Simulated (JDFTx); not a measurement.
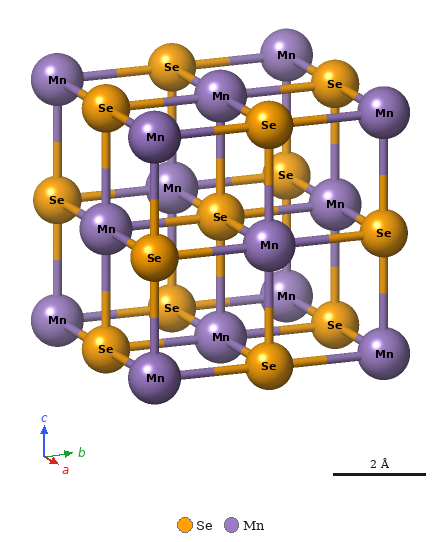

Figure 1. The structure (ball-and-stick view of the cell 4 times as large as that of the calculation, set on its symmetry axes, seen slightly off an axis). Near neighbours in the crystal (not all of them lie inside the picture): Se has 6 Mn at 2.73 Å; Mn has 6 Se at 2.73 Å.

**Run report: MnSe, band-structure run**

- system: MnSe (Fm-3m, 2 atoms in the cell)
- method: Kohn-Sham DFT of a periodic cell, HLE16, PseudoDojo-SR-PBE-0.5-standard, spin-polarised (JDFTx 1.7.0 (patched build))

The structure derives from a Materials Project entry.

### The input
```
lattice Face-Centered Cubic 10.3341247237
coords-type Lattice
ion Se     0.5000000000     0.5000000000     0.5000000000 1
ion Mn     0.0000000000     0.0000000000     0.0000000000 1

ion-species pseudo/Se.upf
ion-species pseudo/Mn.upf
elec-cutoff 48 384
elec-ex-corr gga-hle16
elec-smearing Fermi 0.0018374661
elec-n-bands 25
spintype z-spin
initial-magnetic-moments Mn 4
elec-initial-magnetization 4.99999 yes
electronic-minimize nIterations 30 energyDiffThreshold 1e-06
davidson-band-ratio 1.3
forces-output-coords Cartesian
include path.kpoints
symmetries none
fix-electron-density run.$VAR

dump-name bands.$VAR
dump End Ecomponents EigStats BandEigs Kpoints Forces
```

### File path.kpoints
```
kpoint +0.0000000000 +0.0000000000 +0.0000000000 0.020000000000
kpoint +0.0714285714 +0.0000000000 +0.0714285714 0.020000000000
kpoint +0.1428571429 +0.0000000000 +0.1428571429 0.020000000000
kpoint +0.2142857143 +0.0000000000 +0.2142857143 0.020000000000
kpoint +0.2857142857 +0.0000000000 +0.2857142857 0.020000000000
kpoint +0.3571428571 +0.0000000000 +0.3571428571 0.020000000000
kpoint +0.4285714286 +0.0000000000 +0.4285714286 0.020000000000
kpoint +0.5000000000 +0.0000000000 +0.5000000000 0.020000000000
kpoint +0.5000000000 +0.0833333333 +0.5833333333 0.020000000000
kpoint +0.5000000000 +0.1666666667 +0.6666666667 0.020000000000
kpoint +0.5000000000 +0.2500000000 +0.7500000000 0.020000000000
kpoint +0.4375000000 +0.3125000000 +0.7500000000 0.020000000000
kpoint +0.3750000000 +0.3750000000 +0.7500000000 0.020000000000
kpoint +0.3281250000 +0.3281250000 +0.6562500000 0.020000000000
kpoint +0.2812500000 +0.2812500000 +0.5625000000 0.020000000000
kpoint +0.2343750000 +0.2343750000 +0.4687500000 0.020000000000
kpoint +0.1875000000 +0.1875000000 +0.3750000000 0.020000000000
kpoint +0.1406250000 +0.1406250000 +0.2812500000 0.020000000000
kpoint +0.0937500000 +0.0937500000 +0.1875000000 0.020000000000
kpoint +0.0468750000 +0.0468750000 +0.0937500000 0.020000000000
kpoint +0.0000000000 +0.0000000000 +0.0000000000 0.020000000000
kpoint +0.0833333333 +0.0833333333 +0.0833333333 0.020000000000
kpoint +0.1666666667 +0.1666666667 +0.1666666667 0.020000000000
kpoint +0.2500000000 +0.2500000000 +0.2500000000 0.020000000000
kpoint +0.3333333333 +0.3333333333 +0.3333333333 0.020000000000
kpoint +0.4166666667 +0.4166666667 +0.4166666667 0.020000000000
kpoint +0.5000000000 +0.5000000000 +0.5000000000 0.020000000000
kpoint +0.5250000000 +0.4500000000 +0.5250000000 0.020000000000
kpoint +0.5500000000 +0.4000000000 +0.5500000000 0.020000000000
kpoint +0.5750000000 +0.3500000000 +0.5750000000 0.020000000000
kpoint +0.6000000000 +0.3000000000 +0.6000000000 0.020000000000
kpoint +0.6250000000 +0.2500000000 +0.6250000000 0.020000000000
kpoint +0.5625000000 +0.2500000000 +0.6875000000 0.020000000000
kpoint +0.5000000000 +0.2500000000 +0.7500000000 0.020000000000
kpoint +0.5000000000 +0.2916666667 +0.7083333333 0.020000000000
kpoint +0.5000000000 +0.3333333333 +0.6666666667 0.020000000000
kpoint +0.5000000000 +0.3750000000 +0.6250000000 0.020000000000
kpoint +0.5000000000 +0.4166666667 +0.5833333333 0.020000000000
kpoint +0.5000000000 +0.4583333333 +0.5416666667 0.020000000000
kpoint +0.5000000000 +0.5000000000 +0.5000000000 0.020000000000
kpoint +0.4791666667 +0.4791666667 +0.5416666667 0.020000000000
kpoint +0.4583333333 +0.4583333333 +0.5833333333 0.020000000000
kpoint +0.4375000000 +0.4375000000 +0.6250000000 0.020000000000
kpoint +0.4166666667 +0.4166666667 +0.6666666667 0.020000000000
kpoint +0.3958333333 +0.3958333333 +0.7083333333 0.020000000000
kpoint +0.3750000000 +0.3750000000 +0.7500000000 0.020000000000
kpoint +0.6250000000 +0.2500000000 +0.6250000000 0.020000000000
kpoint +0.5833333333 +0.1666666667 +0.5833333333 0.020000000000
kpoint +0.5416666667 +0.0833333333 +0.5416666667 0.020000000000
kpoint +0.5000000000 +0.0000000000 +0.5000000000 0.020000000000
```

Hardware: 1 thread of Arm Neoverse V1, 24 GiB of memory available, shared host.

Command:
```bash
jdftx -c 1 -i bands.in -o bands.out
```

### Log
```
*************** JDFTx 1.7.0 (patched build) ***************

Input parsed successfully to the following command list (including defaults):
[... the input with its defaults ...]

---------- Initializing the Grid ----------
R =
[            0      5.16706      5.16706  ]
[      5.16706            0      5.16706  ]
[      5.16706      5.16706            0  ]
unit cell volume = 275.906
G =
[  -0.608004   0.608004   0.608004  ]
[   0.608004  -0.608004   0.608004  ]
[   0.608004   0.608004  -0.608004  ]
Minimum fftbox size, Smin = [  68  68  68  ]
Chosen fftbox size, S = [  70  70  70  ]

---------- Initializing tighter grid for wavefunction operations ----------
R =
[            0      5.16706      5.16706  ]
[      5.16706            0      5.16706  ]
[      5.16706      5.16706            0  ]
unit cell volume = 275.906
G =
[  -0.608004   0.608004   0.608004  ]
[   0.608004  -0.608004   0.608004  ]
[   0.608004   0.608004  -0.608004  ]
Minimum fftbox size, Smin = [  48  48  48  ]
Chosen fftbox size, S = [  48  48  48  ]

---------- Exchange Correlation functional ----------
Initialized LibXC exchange-correlation functional 'high local exchange 2016'

---------- Setting up pseudopotentials ----------
Width of ionic core gaussian charges (only for fluid interactions / plotting) set to 0

Reading pseudopotential file 'pseudo/Se.upf':
  'Se' pseudopotential, 'PBE' functional
  Generated using ONCVPSP code by D. R. Hamann
  16 valence electrons, 3 orbitals, 6 projectors, 1001 radial grid points, with lMax = 2
    3D    l: 2   occupation: 10.0   eigenvalue: -1.952304
    4S    l: 0   occupation:  2.0   eigenvalue: -0.635300
    4P    l: 1   occupation:  4.0   eigenvalue: -0.239292
  Core radius for overlap checks: 1.83 bohrs.

Reading pseudopotential file 'pseudo/Mn.upf':
  'Mn' pseudopotential, 'PBE' functional
  Generated using ONCVPSP code by D. R. Hamann
  15 valence electrons, 4 orbitals, 6 projectors, 1001 radial grid points, with lMax = 2
    3S    l: 0   occupation:  2.0   eigenvalue: -3.156011
    3P    l: 1   occupation:  6.0   eigenvalue: -2.006265
    3D    l: 2   occupation:  5.0   eigenvalue: -0.248833
    4S    l: 0   occupation:  2.0   eigenvalue: -0.187687
  Core radius for overlap checks: 1.55 bohrs.

Initialized 2 species with 2 total atoms.

Folded 50 k-points by 1x1x1 to 50 k-points.

---------- Setting up k-points, bands, fillings ----------
No reducable k-points.
Computing the number of bands and number of electrons
Calculating initial fillings.
nElectrons:  31.000000   nBands: 25   nStates: 100

----- Setting up reduced wavefunction bases (one per k-point) -----
average nbasis = 4382.520 , ideal nbasis = 4382.450

---------- Setting up ewald sum ----------
Optimum gaussian width for ewald sums = 2.346790 bohr.
Real space sum over 1331 unit cells with max indices [  5  5  5  ]
Reciprocal space sum over 2197 terms with max indices [  6  6  6  ]

---------- Allocating electronic variables ----------
Reading n_up from file 'run.n_up' ... done
Reading n_dn from file 'run.n_dn' ... done
Initializing wave functions:  linear combination of atomic orbitals
Note: number of bands (25) exceeds available atomic orbitals (19)

----------- Band structure minimization -------------
Minimization will be done independently for each quantum number.

---- Minimization of quantum number:     0  [ +0.0000000 +0.0000000 +0.0000000 ]  0.020000000  spin +1 ----
BandDavidson: Iter:   0  Eband: -0.183443443357598
BandDavidson: Iter:   1  Eband: -0.202854652788420  dEband: -1.941121e-02
BandDavidson: Iter:   2  Eband: -0.204266196053924  dEband: -1.411543e-03
BandDavidson: Iter:   3  Eband: -0.204669544268407  dEband: -4.033482e-04
[... 1301 lines of inner loops ...]
BandDavidson: Iter:   8  Eband: -0.144828897981383  dEband: -2.468612e-06
BandDavidson: Iter:   9  Eband: -0.144829651037420  dEband: -7.530560e-07
BandDavidson: Converged (dEband<1.000000e-06)
	FillingsUpdate:  mu: +0.318921817  nElectrons: 31.000000  magneticMoment: [ Abs: 5.00030  Tot: +4.99999 ]

Dumping 'bands.eigStats' ...
	eMin: -2.824091 at state 20 ( [ +0.000000 +0.000000 +0.000000 ] spin 1 )
	HOMO: +0.301518 at state 16 ( [ +0.187500 +0.187500 +0.375000 ] spin 1 )
	mu  : +0.318922
	LUMO: +0.335080 at state 99 ( [ +0.500000 +0.000000 +0.500000 ] spin -1 )
	eMax: +0.971962 at state 63 ( [ +0.328125 +0.328125 -0.343750 ] spin -1 )
	HOMO-LUMO gap: +0.033562
	Optical gap  : +0.067473 at state 70 ( [ +0.000000 +0.000000 +0.000000 ] spin -1 )
Done!
```

### Results in brief

```tsv
quantity	value
outcome	converged
space group (tolerance 0.01 Å)	Fm-3m (225)
electrons treated	31
gap on the band path	0.91 eV
wall time	2.5 min
peak memory	0.33 GiB
```

### Notes

Points of doubt noted for this run: coarse mesh.
